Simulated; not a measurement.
# AlNi: single-point calculation

System: AlNi (4 atoms in the cell).
Method: DFT, HSE06, PAW, plane waves, scalar-relativistic, no spin polarisation (unnamed code).

The structure derives from an entry of the Crystallography Open Database. It belongs to a series of runs on one base structure; here: no spin polarisation. Figures and captions count atoms from 1; the log counts them from 0 in places.

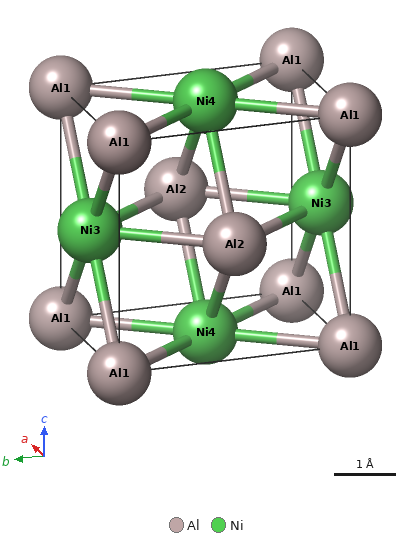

Fig. 1: The structure as given in the input (ball-and-stick view of the cell of the calculation, seen at an oblique angle; atoms are numbered from 1 in the order of the input). Near neighbours in the crystal (not all of them lie inside the picture): Al has 8 Ni at 2.50 Å; Ni has 8 Al at 2.50 Å.

Input:
```yaml
crystal:
  lattice:
    - [-2.881, 0.0, 0.0]
    - [0.0, -2.881, -2.881]
    - [0.0, -2.881, 2.881]
  atoms:
    - { symbol: Al, position: [0.0, 0.0, 0.0] }
    - { symbol: Al, position: [0.0, 0.5, 0.5] }
    - { symbol: Ni, position: [0.5, 0.0, 0.5] }
    - { symbol: Ni, position: [0.5, 0.5, 0.0] }
hamiltonian:
  xc: hse06
  pseudopotentials: { kind: paw }
basis:
  ecutwfc: 420
kpoints:
  mp_grid: { grid: [4, 3, 3] }
scf:
  occupations: { method: fermi_dirac, width: 0.05 }
  lower_state_search: "off"
output:
  forces: true
  stress: true
  write_density: true
  write_potential: true
  elf: true
  volumetric_format: npy
```

Launch command:
```bash
dft run input.yaml --threads 4 --pin off --max-ram 10240MiB --backend cpu --events-out ev --progress --plain --runs-dir out
```

Output:
```
Warning: output.stress: scf.convergence.dr2_threshold = 1e-7 eV (the SCF's general default) is looser than the 4e-10 eV advised for a printed stress (1e-10 eV for each atom of the cell: 4). What an SCF threshold leaves in a stress goes as its square root, and in the free energy as the threshold itself, and one threshold admits the most on a small cell: of the crystals measured, under no hybrid functional and no lock of the moments, on runs that ended without the residual-converged pass, on stresses that held no estimate of that error, the worst erred by over 100 MPa in a component at 1e-7 eV an atom and by under 5 at 1e-10. Set scf.convergence.dr2_threshold to 4e-10 eV or tighter. The threshold is an SCF's pass mark: one that does not reach it within its budget of iterations ends unconverged, or closes short of it on a stop that the run arms, and scf.convergence.dr2_threshold's page says what that costs each kind of run
Warning: output.stress: scf.exx.energy_threshold = 1e-6 eV is looser than the 4e-8 eV advised for a stress under a hybrid functional (1e-8 eV for each atom of the cell: 4). Every SCF of the exchange loop can meet its threshold on dr2 while the loop round them stops early: no threshold on dr2 bounds what that leaves in the stress. Set scf.exx.energy_threshold to 4e-8 eV or tighter. The threshold is the loop's pass mark: a loop that does not reach it within its budget of cycles ends unconverged, and scf.exx.energy_threshold's page has the law
Engine: dft, aarch64-unknown-linux-gnu
Pseudopotentials: kind: paw
Pseudopotential: Al, paw, valence charge 3, recommended cutoff 420 eV (normal), Al.paw
Pseudopotential: Ni, paw, valence charge 18, recommended cutoff 420 eV (normal), Ni.paw
Functional definition: HSE06
  parameter a = 0.25
  parameter omega = 0.11/bohr
  exchange = pbe_x - a*pbe_x_sr(omega) + a*exact_x_sr(omega)
  correlation = pbe_c
Crystal: 4 atoms, lattice volume = 47.826 Å³
Basis set: ecut = 420 eV, 929 PW (Γ), exchange–correlation on 40×60×60 points (8 copies of the dense FFT grid, shifted against one another)
Bands: 26, of which v1, the nominal top of the filled ones, is band 21 counted from 1 (20 counted from 0)
Symmetry: 32 space group operations
Space group: Pm-3m (ITA 221), of the structure as read, at distance tolerance 3.6e-5 Å
k-points: 9 of 36
Non-local potential: Al, projectors of the file, l = 0: 2, l = 1: 2, l = 2: 1
Non-local potential: Ni, projectors of the file, l = 0: 3, l = 1: 2, l = 2: 3, l = 3: 1
PAW form: soft (Blöchl's): semilocal exchange-correlation on the pseudo side does not see the compensation charge
PAW frozen core: Al, regenerated for the run's functional, and the local potential with it (the file was generated under x = pbe(κ = 0.804, μ = 0.2195149727645171), c = pbe(β = 0.06672455060314922))
PAW frozen core: Ni, regenerated for the run's functional, and the local potential with it (the file was generated under x = pbe(κ = 0.804, μ = 0.2195149727645171), c = pbe(β = 0.06672455060314922))
PAW one-centre angular grid: Al, 110 points (default); XC on 64 Gauss nodes
PAW one-centre angular grid: Ni, 590 points (default); XC on 96 Gauss nodes
Initial density: superposition of atomic densities (neutral atoms: chi_scale 0, normalization atom), corrected by the library's trained network
Initial wavefunctions: pseudopotential atomic-orbital guess
Functional: x = pbe(κ = 0.804, μ = 0.2195149727645171), c = pbe(β = 0.06672455060314922), warm-up for x = pbe(κ = 0.804, μ = 0.2195149727645171) + 0.25 (exact − pbe) at short range (hse, ω = 0.20786987370883472 Å⁻¹), c = pbe(β = 0.06672455060314922); [...]
SCF iter   1: F=—  HF=-12757.076699 eV  |F-HF|=—  |Δ(HF+E_count)|=         —  Δρ=7.55e-3  dr2=1.11e-2  ethr=1.77e-3  ⟨swp⟩=7.2  Hψ=1074  notcnv=0
preconditioner: auto → Kerker (q_TF=auto, 2.670 Å⁻¹)  [metal: Δε(μ)=0.096 eV  Ē_g=7.100 eV  σ=0.050 eV  W_gap=0.41  n_scr=10 (ndim 8)  ℏωp=27.4 eV  f_vac=0.000  D(μ)=1.87/eV (n_scr^D=10)]
SCF iter   2: F=—  HF=-12757.076852 eV  |F-HF|=—  |Δ(HF+E_count)|=   1.54e-4  Δρ=3.89e-3  dr2=3.60e-3  ethr=2.65e-5  ⟨swp⟩=4.9  Hψ=637  notcnv=0  defer=1
iter 3 solved again at ethr=7.58e-7 eV; its pass at ethr=8.57e-6 eV (dr2=3.18e-4 eV) is discarded
SCF iter   3: F=—  HF=-12757.076280 eV  |F-HF|=—  |Δ(HF+E_count)|=   5.73e-4  Δρ=1.26e-3  dr2=3.99e-4  ethr=7.58e-7  ⟨swp⟩=3.8  Hψ=979  notcnv=0
eigensolver tolerance schedule calibrated: the retry pair's looser diagonalisation under-reported the residual by θ = 0.20 (0.19/decade); ethr = c·dr2/N_el runs at the constant in force after the calibration composes with the one it found (an armed cap, an earlier calibration), c = 2.7e-2
SCF iter   4: F=—  HF=-12757.076234 eV  |F-HF|=—  |Δ(HF+E_count)|=   4.50e-5  Δρ=2.14e-4  dr2=2.70e-5  ethr=2.60e-7  ⟨swp⟩=3.6  Hψ=536  notcnv=0
SCF iter   5: F=—  HF=-12757.076231 eV  |F-HF|=—  |Δ(HF+E_count)|=   3.18e-6  Δρ=2.19e-4  dr2=1.60e-5  ethr=1.76e-8  ⟨swp⟩=4.1  Hψ=653  notcnv=0
SCF iter   6: F=—  HF=-12757.076228 eV  |F-HF|=—  |Δ(HF+E_count)|=   3.12e-6  Δρ=2.40e-5  dr2=3.57e-7  ethr=1.04e-8  ⟨swp⟩=3.9  Hψ=530  notcnv=0
SCF iter   7: F=—  HF=-12757.076228 eV  |F-HF|=—  |Δ(HF+E_count)|=   7.10e-8  Δρ=2.88e-5  dr2=2.38e-7  ethr=2.33e-10  ⟨swp⟩=4.8  Hψ=750  notcnv=0
SCF iter   8: F=—  HF=-12757.076228 eV  |F-HF|=—  |Δ(HF+E_count)|=   2.55e-8  Δρ=1.34e-5  dr2=5.20e-8  ethr=1.56e-10  ⟨swp⟩=3.0  Hψ=441  notcnv=0
SCF iter   9: F=—  HF=-12757.076228 eV  |F-HF|=—  |Δ(HF+E_count)|=   5.13e-9  Δρ=1.53e-6  dr2=5.75e-10  ethr=3.39e-11  ⟨swp⟩=4.1  Hψ=560  notcnv=0
SCF iter  10: F=-12757.076228 eV  HF=-12757.076228 eV  |F-HF|=3.64e-12  |Δ(HF+E_count)|=  9.82e-11  Δρ=1.79e-7  dr2=5.24e-12  ethr=1.45e-12 (applied; sched 1.00e-12)  ⟨swp⟩=4.1  Hψ=621  notcnv=0
SCF 1 converged in 10 iterations: F = -12757.076228 eV  dr2 = 5.24e-12
  greatest PAW one-centre occupation: 1.001 electrons in one spin orbital (limit 2), on the Ni atom at site 3 (counted from 0), in its partial waves of l = 1
Initial density: handed on by an earlier stage of this run
Initial wavefunctions: those handed on with the density
Functional: x = pbe(κ = 0.804, μ = 0.2195149727645171) + 0.25 (exact − pbe) at short range (hse, ω = 0.20786987370883472 Å⁻¹), c = pbe(β = 0.06672455060314922); HSE06 as pw.x's `hse` composes it (authors' and Libxc's form: `xc: wpbeh`)
Exchange kernel: α = 0.2500, screened, ω = 0.2079 Å⁻¹, Wigner–Seitz truncation, v(0) = 978.4382 eV·Å³, q-mesh 4×3×3, nearest image of the exchange supercell L = 11.52 Å, pair-density grid 15×18×18, without the augmentation charges, whose exchange is taken in its separable form by FFT convolution over the k-point m [...]
Frozen-core exchange: fock
iter 1 solved again at ethr=9.18e-4 eV; its pass at ethr=1.00e-1 eV (dr2=1.41e0 eV) is discarded
SCF iter   1: F=—  HF=-12754.168461 eV  |F-HF|=—  |Δ(HF+E_count)|=         —  Δρ=6.63e-2  dr2=1.62e0  ethr=9.18e-4  ⟨swp⟩=2.8  Hψ=944  notcnv=0
preconditioner: auto → none  [insulator: Δε(μ)=0.170 eV  Ē_g=8.850 eV  σ=0.050 eV  W_gap=0.60  n_scr=10 (ndim 8)  ℏωp=27.4 eV  f_vac=0.000  D(μ)=1.39/eV (n_scr^D=10)]
SCF iter   2: F=—  HF=-12754.963239 eV  |F-HF|=—  |Δ(HF+E_count)|=   7.95e-1  Δρ=1.23e-1  dr2=4.83e0  ethr=9.18e-4  ⟨swp⟩=5.0  Hψ=848  notcnv=0  recentre
SCF iter   3: F=—  HF=-12753.952779 eV  |F-HF|=—  |Δ(HF+E_count)|=    1.01e0  Δρ=1.17e-2  dr2=6.39e-2  ethr=9.18e-4  ⟨swp⟩=4.7  Hψ=818  notcnv=0
SCF iter   4: F=—  HF=-12753.941557 eV  |F-HF|=—  |Δ(HF+E_count)|=   1.12e-2  Δρ=3.65e-3  dr2=8.82e-3  ethr=4.03e-5  ⟨swp⟩=3.9  Hψ=636  notcnv=0
SCF iter   5: F=—  HF=-12753.938776 eV  |F-HF|=—  |Δ(HF+E_count)|=   2.78e-3  Δρ=8.15e-4  dr2=1.53e-4  ethr=5.55e-6  ⟨swp⟩=3.9  Hψ=559  notcnv=0
SCF iter   6: F=-12753.938623 eV  HF=-12753.938626 eV  |F-HF|=3.25e-6  |Δ(HF+E_count)|=   1.51e-4  Δρ=4.39e-5  dr2=1.33e-6  ethr=9.10e-8  ⟨swp⟩=4.0  Hψ=718  notcnv=0
SCF 2 stopped early in 6 iterations: F = -12753.938623 eV  dr2 = 1.33e-6
  greatest PAW one-centre occupation: 1.002 electrons in one spin orbital (limit 2), on the Ni atom at site 3 (counted from 0), in its partial waves of l = 1
hybrid outer 1: dexx = +2.024e-2 eV, tail = 1.08e-4 eV
Exchange kernel: α = 0.2500, screened, ω = 0.2079 Å⁻¹, Wigner–Seitz truncation, v(0) = 978.4382 eV·Å³, q-mesh 4×3×3, nearest image of the exchange supercell L = 11.52 Å, pair-density grid 15×18×18, without the augmentation charges, whose exchange is taken in its separable form by FFT convolution over the k-point m [...]
Frozen-core exchange: fock
SCF iter   1: F=—  HF=-12753.939073 eV  |F-HF|=—  |Δ(HF+E_count)|=         —  Δρ=1.70e-4  dr2=9.70e-6  ethr=1.28e-6  ⟨swp⟩=3.1  Hψ=493  notcnv=0
preconditioner: auto → Kerker (q_TF=auto, 2.670 Å⁻¹)  [metal: Δε(μ)=0.070 eV  Ē_g=8.547 eV  σ=0.050 eV  W_gap=0.31  n_scr=10 (ndim 8)  ℏωp=27.4 eV  f_vac=0.000  D(μ)=1.89/eV (n_scr^D=18)]
SCF iter   2: F=—  HF=-12753.939076 eV  |F-HF|=—  |Δ(HF+E_count)|=   2.30e-6  Δρ=1.20e-4  dr2=3.04e-6  ethr=6.17e-9  ⟨swp⟩=4.0  Hψ=785  notcnv=0
SCF iter   3: F=—  HF=-12753.939075 eV  |F-HF|=—  |Δ(HF+E_count)|=   2.71e-7  Δρ=4.31e-5  dr2=3.05e-7  ethr=1.81e-9  ⟨swp⟩=3.0  Hψ=581  notcnv=0
SCF iter   4: F=—  HF=-12753.939075 eV  |F-HF|=—  |Δ(HF+E_count)|=   5.02e-8  Δρ=5.01e-5  dr2=6.82e-7  ethr=1.94e-10  ⟨swp⟩=4.1  Hψ=741  notcnv=0
SCF iter   5: F=—  HF=-12753.939075 eV  |F-HF|=—  |Δ(HF+E_count)|=   2.03e-7  Δρ=5.85e-6  dr2=6.65e-9  ethr=1.94e-10  ⟨swp⟩=4.1  Hψ=675  notcnv=0
SCF iter   6: F=-12753.939075 eV  HF=-12753.939075 eV  |F-HF|=9.93e-10  |Δ(HF+E_count)|=   1.11e-8  Δρ=1.42e-6  dr2=1.44e-9  ethr=3.53e-12  ⟨swp⟩=4.4  Hψ=703  notcnv=0
SCF 3 converged in 6 iterations: F = -12753.939075 eV  dr2 = 1.44e-9
  Residual-converged pass: ⟨swp⟩=2.1  Hψ=365  notcnv=0  max |occ|·‖R‖ = 2.4e-6 eV (tolerance 2.4e-6 eV)  dr2=1.44e-9  dr2_onsite=2.46e-10  max |Δocc| = 2.1e-13
hybrid outer 2: dexx = +1.314e-6 eV, tail = 1.01e-7 eV, Δε = 3.03e-3 eV (about 1.34e-4 eV left of the loop's levels)
Exchange kernel: α = 0.2500, screened, ω = 0.2079 Å⁻¹, Wigner–Seitz truncation, v(0) = 978.4382 eV·Å³, q-mesh 4×3×3, nearest image of the exchange supercell L = 11.52 Å, pair-density grid 15×18×18, without the augmentation charges, whose exchange is taken in its separable form by FFT convolution over the k-point m [...]
Frozen-core exchange: fock
SCF iter   1: F=—  HF=-12753.939076 eV  |F-HF|=—  |Δ(HF+E_count)|=         —  Δρ=5.59e-6  dr2=1.20e-8  ethr=1.20e-9  ⟨swp⟩=4.2  Hψ=494  notcnv=0
SCF iter   2: F=-12753.939076 eV  HF=-12753.939076 eV  |F-HF|=1.29e-9  |Δ(HF+E_count)|=  9.91e-10  Δρ=1.86e-6  dr2=1.41e-9  ethr=7.51e-12  ⟨swp⟩=4.0  Hψ=657  notcnv=0
SCF 4 converged in 2 iterations: F = -12753.939076 eV  dr2 = 1.41e-9
  Residual-converged pass: ⟨swp⟩=2.7  Hψ=413  notcnv=0  max |occ|·‖R‖ = 2.3e-6 eV (tolerance 2.4e-6 eV)  dr2=1.44e-9  dr2_onsite=1.44e-9  max |Δocc| = 2.0e-12
```

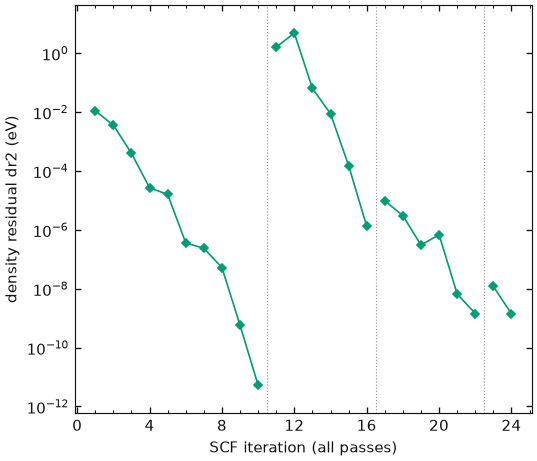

Fig. 2: Convergence of the self-consistent field: density residual dr2 against the SCF iteration. The run starts with a semilocal functional; after that each stretch between dotted lines is one SCF of the hybrid functional between two exact rebuilds of the exchange operator by the outer loop. Early passes are stopped at a loose threshold. The passes take 10, 6, 6 and 2 iterations.

```
hybrid outer 3: dexx = +1.650e-9 eV, tail = 5.72e-9 eV, Δε = 2.04e-4 eV (about 9.39e-5 eV left of the loop's levels), ΔF = 2.68e-29 eV/Å (tail inf)
the last iteration of the SCF fills more bands at one k-point than at another: 20 at k=1 and 22 at k=2 (a band counts as filled where it holds over half of its capacity, the bands of one level by their mean; [...]
hybrid SCF converged: 3 outer / 14 inner (+10 warm-up), last move |dexx| = 1.65e-9 eV, tail = 5.72e-9 eV
Stability not checked: this state was not tested for a lower state beside it, because the functional holds exact exchange (a hybrid, or Hartree-Fock), whose exchange loop this test does not read (fock_operator; see scf.lower_state_search)
Free energy (F): -12753.939076 eV
Frozen-core exchange: fock
Harris-Foulkes:  -12753.939076 eV  (|F-HF|=1.29e-9)
Internal energy: -12753.925051 eV  (E = F + TS)
E sigma→0 (E₀):  -12753.932063 eV
Entropy (-TS):   -0.014024 eV (-3.506 meV/atom)
Fermi energy:    13.552429 eV
--- Per-component energies (eV) ---
  E_band       = -774.970139
  E_kinetic    = 627.293873
  E_local      = -8936.281982  (includes V_loc(G=0)·N_el)
  E_nonlocal   = 1309.311858
  E_hartree    = 3864.639602
  E_xc         = -204.497971
  E_vxc        = -225.653878  (∫ρ·V_xc dr)
  E_exx        = -199.153093  (= α·E_x^exact, valence–valence)
  E_paw        = -4059.487335  (= ΣΔE_a)
  E_vpaw       = -880.610404  (= ΣTr[D̂ρ^β])
  E_aug_tail   = 0.000981  (compensation charges beyond the density's cutoff)
  E_ewald      = -5155.228751
  E_core_change = -0.522235  (= ΣΔE_core)
  E_smearing   = -0.014024  (= −TS)
  E_closure    = 0.000001  (closes the sum)
  Σ components = -12753.939076   (vs F -12753.939076, Δ=0.00e0)
--- Forces (eV/Å), atoms counted from 1 ---
  atom   1  Al     0.00000000    -0.00000000     0.00000000
  atom   2  Al     0.00000000    -0.00000000     0.00000000
  atom   3  Ni    -0.00000000    -0.00000000     0.00000000
  atom   4  Ni    -0.00000000     0.00000000    -0.00000000
  max |Σ_I F_I| component: 1.22e-29 eV/Å
--- Stress (GPa, compression-positive) ---
       -2.752076       0.000000       0.000000
        0.000000      -4.318795      -0.000000
        0.000000       0.000000      -4.318795
  P = ⅓ Tr σ = -3.7966 GPa (-37.966 kbar)
--- Band table (eV; the first three rows and the last of 9) ---
  k-point 0: bands = ["-95.1329", "-95.1296", "-53.9825", "-53.9825", "-53.9556", "-53.9556", "-53.9114", "-53.9096", "1.2872", "7.3041", "9.4861", "9.4872", "9.4962", "10.4897", "10.4897", "10.6892", "10.6892", "11.2559", "11.2850", "11.2850", "12.0698", "15.8097", "16.6304"]
  k-point 1: bands = ["-95.1321", "-95.1304", "-53.9759", "-53.9751", "-53.9625", "-53.9621", "-53.9109", "-53.9100", "2.4129", "5.4726", "8.9302", "9.5720", "9.5939", "9.9544", "10.5036", "10.7688", "10.7900", "10.8446", "11.0557", "11.1416", "13.5587", "16.4728", "16.6639"]
  k-point 2: bands = ["-95.1318", "-95.1309", "-53.9817", "-53.9757", "-53.9611", "-53.9547", "-53.9107", "-53.9101", "3.5106", "6.2827", "6.6565", "8.5580", "9.8604", "10.1181", "10.4423", "10.5513", "10.6492", "10.6815", "11.1876", "11.3491", "12.6579", "13.4890", "20.6961"]
  k-point 8: bands = ["-95.1300", "-95.1291", "-53.9825", "-53.9754", "-53.9602", "-53.9532", "-53.9371", "-53.9368", "6.9571", "7.5983", "8.1634", "9.4238", "9.4517", "10.0200", "10.3740", "10.4464", "10.6341", "10.8115", "12.0311", "12.1907", "12.2137", "12.4362", "15.8024"]
  guard bands above this table: 3 of the run's 26 bands. The solve was not asked for them (output.publish_guard_bands: true or output.eigenvalues: true publishes all)
```

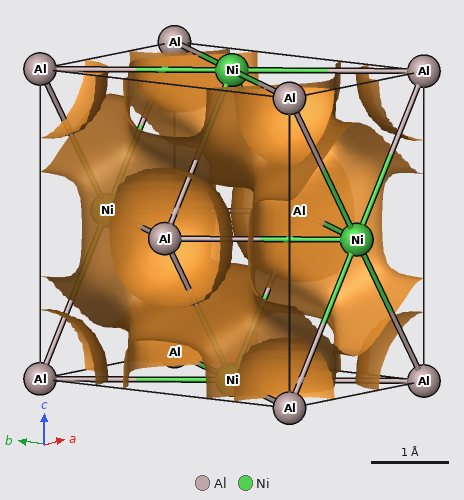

Fig. 3: Isosurface of the electron localisation function at 0.45 (orange), seen at an oblique angle. Only the valence region is drawn (cores and ρ < 0.01 e/Å³ removed). Sticks mark near contacts. The outline is the calculation cell. Values along the shortest contacts: Al–Ni (2.50 Å): the ELF is about 0.40 at the midpoint, which marks metallic bonding. In a PAW calculation such maps are meaningful between the atoms, not at the nuclei.

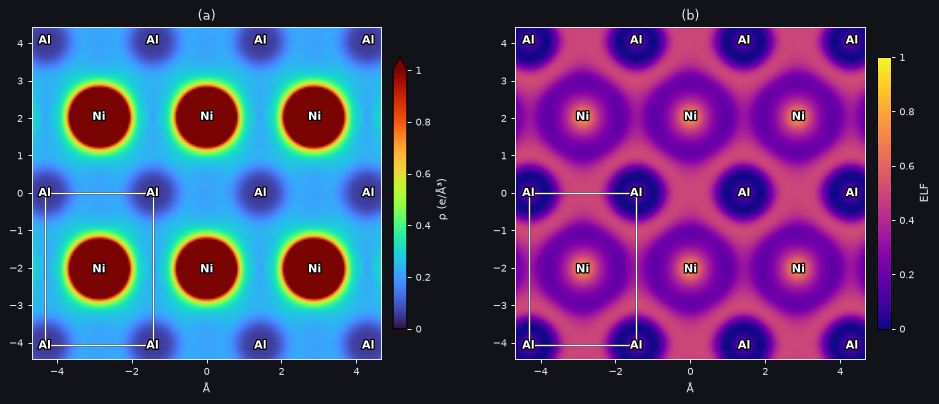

Fig. 4: (a) valence charge density (pseudo); (b) ELF on the (010) plane of the calculation cell. The plane passes through Al and Ni nuclei. Al–Ni (2.50 Å): the density is about 0.29 e/Å³ at the midpoint; the ELF is about 0.40 at the midpoint, which marks metallic bonding. Away from the nuclei the density in this plane falls to 0.21 e/Å³ at its lowest. The strong features right at Ni lie inside the PAW spheres (semicore, d or f shells) and say nothing about bonding.

Key numbers:

- outcome: converged
- space group (tolerance 0.01 Å): Pm-3m (221)
- electrons treated: 42
- free energy: −12753.9391 eV
- Fermi energy: 13.552 eV
- pressure: −3.80 GPa
- largest force (length of the vector): under 0.001 eV/Å
- hardware: 4 threads of Arm Neoverse V2, 24 GiB of memory available, shared host
- wall time: 5 s (CPU time 15 s)
- peak memory: 0.61 GiB

Remarks:

Warnings of the run: the exchange loop's threshold is looser than advised for the stress; the SCF threshold is looser than advised for the printed stress. The run has no spin polarisation, so a magnetic state may lie lower. The k-point mesh is coarse for a cell of this size, so the results may not be converged.
